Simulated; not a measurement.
**CaS (Fm-3m): H_S, q = +1**

Aim: the structure, spin and electronic states of H_S in CaS (Fm-3m) with charge +1. The model is a cell of 32 host atoms with 1 S taken out and 1 H put in.

Method: plane-wave PAW DFT, LDA; relaxation and single points of a defect supercell at fixed charge in a uniform background.

### 1. Set-up

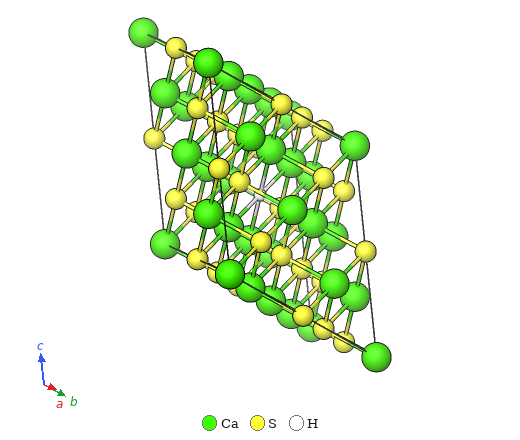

The starting structure, seen slightly off an axis (calcium green, sulfur yellow, hydrogen white). Some periodic images of atoms are drawn too.

The cell holds 32 atoms: 16 Ca, 15 S and 1 H. Its edges and angles: a = 9.637 Å, b = 9.637 Å, c = 9.637 Å, α = 109.5°, β = 109.5°, γ = 109.5°. It derives from CaS (space group Fm-3m). Nearest the centre at fractional (0.500, 0.500, 0.500): H27 at 0.00 Å, Ca7 at 2.78 Å, Ca16 at 2.78 Å, Ca6 at 2.78 Å, Ca15 at 2.78 Å, Ca12 at 2.78 Å, Ca10 at 2.78 Å, S30 at 3.93 Å. The cell carries charge +1.

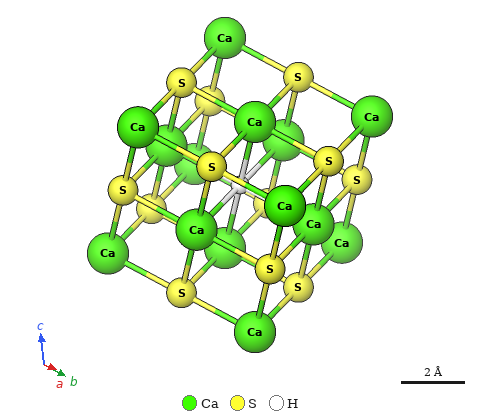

The atoms within 5 Å of the centre.

The host's dielectric constants go in as inputs: 5.32 for the electrons alone, 11.01 with the ions, computed on the host (DFPT, PBEsol, on the LDA cell), and a cell off the functional's own equilibrium shifts the ionic part.

The cell's shortest repeat is 9.6 Å.

### 2. Geometry, LDA

Random displacements of about 0.05 Å break the site symmetry at the start, so that the relaxation can reach a distorted minimum if there is one. Forces are taken at the zone centre alone. The cell holds 1 electron fewer than the neutral one, with a uniform background that keeps it neutral on the whole.

Contents of qp1.relax_smeared/input.yaml:

```yaml
crystal:
  lattice:
    - [-5.5641246, 5.5641246, 5.5641246]
    - [5.5641246, -5.5641246, 5.5641246]
    - [5.5641246, 5.5641246, -5.5641246]
  atoms:
    - { symbol: Ca, position: [0.0, 0.0, 0.0] }
    - { symbol: Ca, position: [0.0, 0.25, 0.75] }
    - { symbol: Ca, position: [0.0, 0.5, 0.5] }
    - { symbol: Ca, position: [0.0, 0.75, 0.25] }
    - { symbol: Ca, position: [0.25, 0.0, 0.75] }
    - { symbol: Ca, position: [0.25, 0.25, 0.5] }
    - { symbol: Ca, position: [0.25, 0.5, 0.25] }
    - { symbol: Ca, position: [0.25, 0.75, 0.0] }
    - { symbol: Ca, position: [0.5, 0.0, 0.5] }
    - { symbol: Ca, position: [0.5, 0.25, 0.25] }
    - { symbol: Ca, position: [0.5, 0.5, 0.0] }
    - { symbol: Ca, position: [0.5, 0.75, 0.75] }
    - { symbol: Ca, position: [0.75, 0.0, 0.25] }
    - { symbol: Ca, position: [0.75, 0.25, 0.0] }
    - { symbol: Ca, position: [0.75, 0.5, 0.75] }
    - { symbol: Ca, position: [0.75, 0.75, 0.5] }
    - { symbol: S, position: [0.0, 0.0, 0.5] }
    - { symbol: S, position: [0.0, 0.25, 0.25] }
    - { symbol: S, position: [0.0, 0.5, 0.0] }
    - { symbol: S, position: [0.0, 0.75, 0.75] }
    - { symbol: S, position: [0.25, 0.0, 0.25] }
    - { symbol: S, position: [0.25, 0.25, 0.0] }
    - { symbol: S, position: [0.25, 0.5, 0.75] }
    - { symbol: S, position: [0.25, 0.75, 0.5] }
    - { symbol: S, position: [0.5, 0.0, 0.0] }
    - { symbol: S, position: [0.5, 0.25, 0.75] }
    - { symbol: S, position: [0.5, 0.5, 0.5] }
    - { symbol: S, position: [0.5, 0.75, 0.25] }
    - { symbol: S, position: [0.75, 0.0, 0.75] }
    - { symbol: S, position: [0.75, 0.25, 0.5] }
    - { symbol: S, position: [0.75, 0.5, 0.25] }
    - { symbol: S, position: [0.75, 0.75, 0.0] }
  supercell: [1, 1, 1]
  defects: [{ substitution: { at: 26, symbol: H } }]
total_charge: 1
basis:
  ecutwfc: 420
  xc_grid: 2
hamiltonian:
  xc: lda
kpoints:
  mp_grid: { grid: [1, 1, 1] }
scf:
  occupations: { method: fermi_dirac, width: 0.01 }
  max_iter: 100
output:
  forces: true
  charged_corrections: { epsilon: 5.32, static_epsilon: 11.01 }
relax:
  f_tol: 0.01
  max_steps: 80
  random_displacement: { amplitude: 0.05, seed: 7 }
checkpoint:
  write: "../qp1.relax_smeared.run"
  compress: false
  write_wavefunctions: true
  write_every: 100000
```

Launch:

```
> dft run input.yaml --threads 4 --pin off --max-ram 7536MiB --backend cpu --events-out ev --progress --plain --runs-dir out
```

Numbers of over 12 decimals in the logs are rounded to 6 here.

Log:

```text
[... repeated set-up lines and file paths are left out, and long positions are rounded to six places ...]
Engine: dft, x86_64-unknown-linux-gnu
Pseudopotentials: kind: paw
Pseudopotential: Ca, paw, valence charge 10, recommended cutoff 420 eV (normal), Ca.paw
Pseudopotential: S, paw, valence charge 6, recommended cutoff 420 eV (normal), S.paw
Pseudopotential: H, paw, valence charge 1, recommended cutoff 420 eV (normal), H.paw
Functional definition: SPW92
  exchange = slater_x
  correlation = pw_c
Crystal: 32 atoms, lattice volume = 689.050 Å³
Basis set: ecut = 420 eV, 13451 PW (Γ), exchange–correlation on 144×144×144 points (8 copies of the dense FFT grid, shifted against one another)
Bands: 157, of which v1, the nominal top of the filled ones, is band 125 counted from 1 (124 counted from 0)
Symmetry: 1 space group operations
k-points: 1
Non-local potential: Ca, projectors of the file, l = 0: 3, l = 1: 2, l = 2: 2
Non-local potential: S, projectors of the file, l = 0: 2, l = 1: 2, l = 2: 2
Non-local potential: H, projectors of the file, l = 0: 2, l = 1: 1
PAW form: soft (Blöchl's): semilocal exchange-correlation on the pseudo side does not see the compensation charge
PAW frozen core: Ca, regenerated for the run's functional, and the local potential with it (the file was generated under x = pbe(κ = 0.804, μ = 0.219515), c = pbe(β = 0.066725))
PAW frozen core: S, regenerated for the run's functional, and the local potential with it (the file was generated under x = pbe(κ = 0.804, μ = 0.219515), c = pbe(β = 0.066725))
PAW one-centre angular grid: Ca, 110 points (default); XC on 64 Gauss nodes
PAW one-centre angular grid: S, 110 points (default); XC on 64 Gauss nodes
PAW one-centre angular grid: H, 110 points (default); XC on 64 Gauss nodes
Initial density: superposition of atomic densities (neutral atoms scaled as one to the charged cell's electrons: chi_scale 0, normalization atom), corrected by the library's trained network
Initial wavefunctions: pseudopotential atomic-orbital guess
Functional: x = slater, c = lda
SCF iter   1: F=—  HF=-41496.486193 eV  |F-HF|=—  |Δ(HF+E_count)|=         —  Δρ=6.38e-3  dr2=3.28e-1  ethr=1.77e-3  ⟨swp⟩=12.0  Hψ=900  notcnv=0  defer=14
preconditioner: auto → Resta (q_TF=auto, 2.304 Å⁻¹)  ε∞=2.8  [insulator: Δε(μ)=2.021 eV  Ē_g=15.558 eV  σ=0.010 eV  W_gap=1.00  n_scr=140 (ndim 8)  ℏωp=20.9 eV  f_vac=0.000  D(μ)=0.00/eV (n_scr^D=0)  ε∞_Penn≈2.8]
SCF iter   2: F=—  HF=-41496.391462 eV  |F-HF|=—  |Δ(HF+E_count)|=   9.47e-2  Δρ=2.85e-3  dr2=5.19e-2  ethr=1.31e-4  ⟨swp⟩=3.0  Hψ=236  notcnv=0  defer=26
SCF iter   3: F=—  HF=-41496.375215 eV  |F-HF|=—  |Δ(HF+E_count)|=   1.62e-2  Δρ=6.96e-4  dr2=3.61e-3  ethr=2.08e-5  ⟨swp⟩=4.0  Hψ=281  notcnv=0  defer=26
SCF iter   4: F=—  HF=-41496.374581 eV  |F-HF|=—  |Δ(HF+E_count)|=   6.34e-4  Δρ=1.87e-4  dr2=4.67e-4  ethr=1.44e-6  ⟨swp⟩=2.0  Hψ=183  notcnv=0  defer=26
SCF iter   5: F=—  HF=-41496.375571 eV  |F-HF|=—  |Δ(HF+E_count)|=   9.90e-4  Δρ=5.08e-5  dr2=1.85e-5  ethr=1.87e-7  ⟨swp⟩=2.0  Hψ=215  notcnv=0  defer=26
SCF iter   6: F=-41496.375570 eV  HF=-41496.375570 eV  |F-HF|=9.42e-8  |Δ(HF+E_count)|=   2.64e-7  Δρ=1.20e-5  dr2=1.20e-6  ethr=1.00e-9  ⟨swp⟩=4.0  Hψ=520  notcnv=0
SCF 1 converged in 6 iterations: F = -41496.375570 eV  dr2 = 1.20e-6
  greatest PAW one-centre occupation: 0.996 electrons in one spin orbital (limit 2), on the Ca atom at site 9 (counted from 0), in its partial waves of l = 0
relax step   1: F+E_penalty+E_count = -41496.37557033 eV  Δ(F+E_penalty+E_count) = +0.000e0 eV  max|allowed force component| = 6.457e-1 eV/Å  Δτ_max = 0.0000 Å  (6 SCF iters, dr2 threshold 2.50e-6 eV, accepted)
[... the SCF cycles and remarks between the steps are left out from here to the last step ...]
relax step   2: F+E_penalty+E_count = -41496.42126123 eV  Δ(F+E_penalty+E_count) = -4.569e-2 eV  max|allowed force component| = 9.264e-1 eV/Å  Δτ_max = 0.1964 Å  (5 SCF iters, dr2 threshold 2.61e-5 eV, accepted)
relax step   3: F+E_penalty+E_count = -41496.78729043 eV  Δ(F+E_penalty+E_count) = -3.660e-1 eV  max|allowed force component| = 3.862e-2 eV/Å  Δτ_max = 0.1016 Å  (5 SCF iters, dr2 threshold 5.36e-5 eV, accepted)
relax step   4: F+E_penalty+E_count = -41496.78729140 eV  Δ(F+E_penalty+E_count) = -9.697e-7 eV  max|allowed force component| = 3.855e-2 eV/Å  Δτ_max = 0.0000 Å  (3 SCF iters, accepted)
relax step   5: F+E_penalty+E_count = -41496.78936263 eV  Δ(F+E_penalty+E_count) = -2.071e-3 eV  max|allowed force component| = 4.338e-3 eV/Å  Δτ_max = 0.0402 Å  (6 SCF iters, accepted)
SCF iter   1: F=—  HF=-41496.788418 eV  |F-HF|=—  |Δ(HF+E_count)|=         —  Δρ=1.31e-4  dr2=2.59e-4  ethr=1.42e-6  ⟨swp⟩=5.0  Hψ=318  notcnv=0  defer=23
SCF iter   2: F=—  HF=-41496.788335 eV  |F-HF|=—  |Δ(HF+E_count)|=   8.36e-5  Δρ=6.65e-5  dr2=6.28e-5  ethr=1.04e-7  ⟨swp⟩=2.0  Hψ=201  notcnv=0  defer=23
SCF iter   3: F=—  HF=-41496.789389 eV  |F-HF|=—  |Δ(HF+E_count)|=   1.05e-3  Δρ=9.55e-6  dr2=1.13e-6  ethr=2.51e-8  ⟨swp⟩=3.0  Hψ=219  notcnv=0  defer=23
SCF iter   4: F=-41496.789389 eV  HF=-41496.789389 eV  |F-HF|=5.82e-9  |Δ(HF+E_count)|=   2.20e-7  Δρ=2.75e-6  dr2=5.83e-8  ethr=4.00e-11  ⟨swp⟩=5.0  Hψ=565  notcnv=0
SCF 6 converged in 4 iterations: F = -41496.789389 eV  dr2 = 5.83e-8
relax step   6: F+E_penalty+E_count = -41496.78938885 eV  Δ(F+E_penalty+E_count) = -2.622e-5 eV  max|allowed force component| = 3.518e-3 eV/Å  Δτ_max = 0.0117 Å  (4 SCF iters, accepted)
NSCF: frozen V_eff on 1 k-points
the band table was solved once a step of the walk had ended and its energy, with any forces and stress, was formed, with the checks that follow a solve (793 applications of the Hamiltonian). They found nothing against the state; [...]
SCF converged after 4 iterations
Free energy (F): -41496.789389 eV
Harris-Foulkes:  -41496.789389 eV  (|F-HF|=5.82e-9)
Internal energy: -41496.789389 eV  (E = F + TS)
E sigma→0 (E₀):  -41496.789389 eV
Fermi energy:    7.228882 eV
--- Per-component energies (eV) ---
  E_band       = -2062.291799
  E_kinetic    = 6093.867936
  E_local      = -12974.024732  (includes V_loc(G=0)·N_el)
  E_nonlocal   = 1509.116356
  E_hartree    = 4261.394791
  E_xc         = -3638.093248
  E_vxc        = -4076.291054  (∫ρ·V_xc dr)
  E_paw        = -21593.075251  (= ΣΔE_a)
  E_vpaw       = -1137.748570  (= ΣTr[D̂ρ^β])
  E_aug_tail   = -0.001050  (compensation charges beyond the density's cutoff)
  E_ewald      = -15162.802806
  E_core_change = 6.828615  (= ΣΔE_core)
  E_smearing   = -0.000000  (= −TS)
  E_closure    = -0.000000  (closes the sum)
  E_deformation_potential = 15.146516  (in the stress; not in F)
  Σ components = -41496.789389   (vs F -41496.789389, Δ=0.00e0)
--- Forces (eV/Å), atoms counted from 1 ---
  atom   1  Ca     0.00024337     0.00086299     0.00089826
  atom   2  Ca    -0.00029608    -0.00000669     0.00061195
  atom   3  Ca    -0.00062156    -0.00001327    -0.00049627
  atom   4  Ca    -0.00033531     0.00017036     0.00065805
  atom   5  Ca     0.00007882    -0.00006713     0.00079508
  atom   6  Ca    -0.00123212     0.00008079     0.00265025
  atom   7  Ca    -0.00198374     0.00113544    -0.00038676
  atom   8  Ca     0.00085750     0.00009578    -0.00006523
  atom   9  Ca    -0.00019185    -0.00044089     0.00029048
  atom  10  Ca     0.00298581    -0.00009946    -0.00116931
  atom  11  Ca    -0.00048126     0.00016973    -0.00065417
  atom  12  Ca     0.00352024     0.00012714    -0.00066893
  atom  13  Ca     0.00004279     0.00010692     0.00077900
  atom  14  Ca     0.00096550     0.00042845     0.00047674
  atom  15  Ca    -0.00128410     0.00009705    -0.00078405
  atom  16  Ca    -0.00158005     0.00011120     0.00244628
  atom  17  S      0.00034265     0.00006605    -0.00114406
  atom  18  S      0.00033648    -0.00120737    -0.00113913
  atom  19  S      0.00018493    -0.00017649    -0.00028900
  atom  20  S      0.00007288    -0.00058433    -0.00038535
  atom  21  S     -0.00121121    -0.00029754    -0.00196386
  atom  22  S     -0.00013420    -0.00169545    -0.00016436
  atom  23  S     -0.00031511    -0.00021975     0.00060502
  atom  24  S      0.00052983     0.00043727    -0.00020640
  atom  25  S     -0.00138040    -0.00007676    -0.00003062
  atom  26  S      0.00008861     0.00009483    -0.00132095
  atom  27  H      0.00188115     0.00078482     0.00217278
  atom  28  S      0.00069932    -0.00024623    -0.00081684
  atom  29  S     -0.00090355    -0.00019145    -0.00183772
  atom  30  S     -0.00083753     0.00150129     0.00042854
  atom  31  S     -0.00060057     0.00016682     0.00082676
  atom  32  S      0.00061818    -0.00110977    -0.00007913
  max |Σ_I F_I| component: 5.94e-5 eV/Å
--- Charged-cell corrections in eV (Makov–Payne, q = +1.000 e, ε = 11.010) ---
  F (periodic)     = -41496.789389  (uncorrected; the corrections below are reported, never added to it)
  E_corr1          = +0.213854  (monopole, q²α_M/2εL)
  F Makov-Payne    = -41496.575535  (F + E_corr1; no measured alignment; for a localised charge, not one spread in a band: unchecked)
  no potential alignment in this run, which stands beside a crystal: run the host's input off dft write-host-input, and read the two finished runs by dft place-levels (neither reads a slab, a wire or a sheet, whose cell leaves a vacuum)
--- Band table (eV) ---
  k-point 0: bands = ["-32.5064", "-32.5017", "-32.5012", "-32.5009", [... 149 left out ...] "11.6469", "11.6647", "11.7787", "11.7787"]
--- Relaxed structure (6 steps of the walk, 6 accepted, 0 SCFs on fresh bases) ---
  F+E_penalty+E_count = -41496.78938885 eV   max|allowed force component| = 3.518e-3 eV/Å
  atoms:
    - { symbol: Ca, position: [-0.001373, 5.183108804025793e-5, 0.000154] }
    - { symbol: Ca, position: [-0.001387, 0.250021, 0.750132] }
    - { symbol: Ca, position: [-0.001372, 0.500062, 0.500150] }
    - { symbol: Ca, position: [-0.001392, 0.750023, 0.250129] }
    - { symbol: Ca, position: [0.248613, 1.963337411409194e-5, 0.750129] }
    - { symbol: Ca, position: [0.244582, 0.246016, 0.500156] }
    - { symbol: Ca, position: [0.244633, 0.500056, 0.246161] }
    - { symbol: Ca, position: [0.248624, 0.750024, 0.000130] }
    - { symbol: Ca, position: [0.498627, 6.538236151039454e-5, 0.500150] }
    - { symbol: Ca, position: [0.498627, 0.245959, 0.246041] }
    - { symbol: Ca, position: [0.498636, 0.500063, 0.000152] }
    - { symbol: Ca, position: [0.498617, 0.753875, 0.753968] }
    - { symbol: Ca, position: [0.748609, 2.1549435364753844e-5, 0.250125] }
    - { symbol: Ca, position: [0.748602, 0.250007, 0.000120] }
    - { symbol: Ca, position: [0.752616, 0.500054, 0.754128] }
    - { symbol: Ca, position: [0.752529, 0.753973, 0.500161] }
    - { symbol: S, position: [-0.001412, -4.7182029594416974e-6, 0.500126] }
    - { symbol: S, position: [0.002764, 0.252119, 0.252220] }
    - { symbol: S, position: [-0.001378, 0.500031, 0.000130] }
    - { symbol: S, position: [-0.005468, 0.748006, 0.748105] }
    - { symbol: S, position: [0.250714, 0.004199, 0.252223] }
    - { symbol: S, position: [0.250714, 0.252102, 0.004264] }
    - { symbol: S, position: [0.250666, 0.500038, 0.748104] }
    - { symbol: S, position: [0.250682, 0.747990, 0.500116] }
    - { symbol: S, position: [0.498620, -4.033745734541294e-5, 6.251943519347547e-5] }
    - { symbol: S, position: [0.498650, 0.252130, 0.748101] }
    - { symbol: H, position: [0.498404, 0.499907, 0.500053] }
    - { symbol: S, position: [0.498649, 0.748006, 0.252205] }
    - { symbol: S, position: [0.746602, -0.004022, 0.748110] }
    - { symbol: S, position: [0.746549, 0.252108, 0.500119] }
    - { symbol: S, position: [0.746557, 0.500045, 0.252214] }
    - { symbol: S, position: [0.746596, 0.747980, -0.003976] }
```

The job ended after 6.2 s (4 threads of Intel Xeon 6975P-C (Granite Rapids), shared host; peak memory 0.74 GiB; 20 s of CPU time).

Step by step:

```
step  energy less that of the first step (eV)  largest force component (eV/Å)
   1                                   0.0000                          0.6457
   2                                  -0.0457                          0.9264
   3                                  -0.4117                          0.0386
   4                                  -0.4117                          0.0385
   5                                  -0.4138                          0.0043
   6                                  -0.4138                          0.0035
```

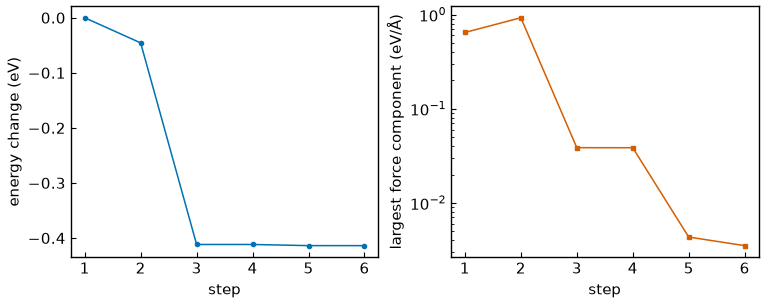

Energy and largest force along the relaxation.

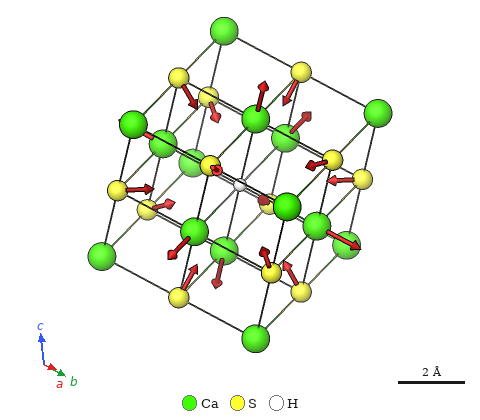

Displacements in the relaxation from the typed sites near the centre, exaggerated, the mean shift taken out; the longest in the cell stands for 0.05 Å.

The atoms that moved most (Å, from the sites as typed, ahead of the random displacement, the mean shift of all atoms taken out):

```csv
atom,dx,dy,dz,length
Ca10,-0.045,0.000,0.000,0.045
Ca6,0.000,0.000,-0.045,0.045
Ca7,0.000,-0.044,0.000,0.044
Ca15,0.000,0.044,0.000,0.044
Ca16,0.000,0.000,0.044,0.044
Ca12,0.043,0.000,0.000,0.043
S21,0.023,0.000,0.023,0.033
S18,0.000,0.023,0.023,0.033
```

Final coordinates:

```xyz
32
Lattice="-5.5641 5.5641 5.5641 5.5641 -5.5641 5.5641 5.5641 5.5641 -5.5641" Properties=species:S:1:pos:R:3 pbc="T T T"
Ca    0.0088   -0.0071   -0.0082
Ca    5.5727    2.7750   -2.7904
Ca    5.5729   -0.0071   -0.0081
Ca    5.5727   -2.7892    2.7737
Ca    2.7906    5.5570   -2.7904
Ca    2.7909    2.7750   -0.0532
Ca    2.7909   -0.0515    2.7739
Ca    2.7906   -2.7891    5.5559
Ca    0.0088    5.5570   -0.0081
Ca   -0.0369    2.7749    2.7740
Ca    0.0088   -0.0071    5.5560
Ca    5.6155    2.7749    2.7738
Ca   -2.7735    5.5570    2.7737
Ca   -2.7736    2.7749    5.5557
Ca    2.7908    5.6013    2.7739
Ca    2.7910    2.7749    5.5994
S     2.7906    2.7749   -2.7906
S     2.7908    0.0159    0.0148
S     2.7906   -2.7892    2.7738
S     8.3550   -0.0299   -0.0310
S     0.0318    2.7750    0.0150
S     0.0314    0.0160    2.7740
S     5.5501    2.7750    0.0145
S     5.5498    0.0156    2.7740
S    -2.7743    2.7750    2.7738
S     2.7909    5.5342    0.0149
H     2.7907    2.7740    2.7724
S     2.7908    0.0158    5.5332
S    -0.0140    8.3391   -0.0308
S     0.0316    5.5339    2.7739
S     0.0317    2.7750    5.5329
S    -0.0144   -0.0298    8.3381
```

The largest force component ends at 0.0035 eV/Å, within the tolerance of 0.01 eV/Å. The energy fell by 0.41 eV, counted from the randomly displaced start.

Neighbours of H27 at the end:

```
atom  distance (Å)
Ca12         2.825
 Ca7         2.826
 Ca6         2.826
Ca16         2.827
Ca15         2.827
Ca10         2.828
 S18         3.900
 S21         3.901
 S23         3.901
 S22         3.901
 S24         3.901
 S26         3.902
 S30         3.903
 S28         3.903
 S32         3.903
 S31         3.903
```

(Part 1 of 2 ends here.)

[Logs are printed without paths, hosts, clocks, repeated set-up lines and the standing remarks that a program may print on its own settings, such as how far it seeks lower states.]

[Hosts, paths, dates, database ids (printed as entryN), source tags and the programs' standing remarks are cut or masked in the printed files.]

[A defect's name tells the site on which it was built; relaxed atoms can leave that site.]

[For some hosts the program warned that the k-mesh of the response run may be too coarse for force constants and the static dielectric constant; such warnings are not shown here.]
